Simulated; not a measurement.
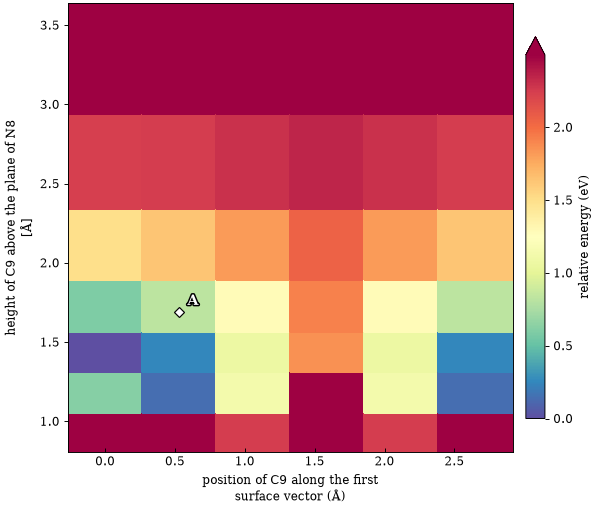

C on a GaN(110) slab cut from the F-43m phase, its upper half relaxed before the scan (8 atoms of substrate and one adsorbate in a 1 × 1 cell). 
- C is moved along a line over the surface and along the normal, above a rigid substrate.
- Coordinates scanned: (1) position of C9 along the first surface vector, from above N8; (2) height of C9 above the plane of N8.
- The grid has 6 × 7 points; 28 points were computed and 14 follow by symmetry.
- Points are written as (first, second).
- All energies are given in eV relative to the lowest grid point.
- Energies and slopes of some neighbouring points disagree (a jump in structure or state, or too coarse a mesh).
- Computed with DFT PBEsol, scalar-relativistic, plane waves, PAW. Settings: cutoff 420 eV, k-mesh 8×6×1, gaussian smearing 0.05 eV, spin-polarised.

The picture shows one coloured cell a grid point, one colour for all values above the top of the scale, the point A.

Is A at rest? If not, where is it pushed?

Answer. A, at (0.53 Å, 1.69 Å), is not a stationary point. The computed force is 0.62 eV for each Å towards smaller values of the first coordinate and 2.2 eV for each Å towards smaller values of the second coordinate.

PAW datasets: the set soft_1.

The run behind this (9 atoms in its input) took 30 min of wall time on 2 threads of Arm Neoverse V2. Command: `dft run input.yaml --threads 2 --pin off --max-ram 6144MiB --backend cpu --events-out ev --progress --plain --runs-dir out`. The host was shared with other jobs. The program was a development build.
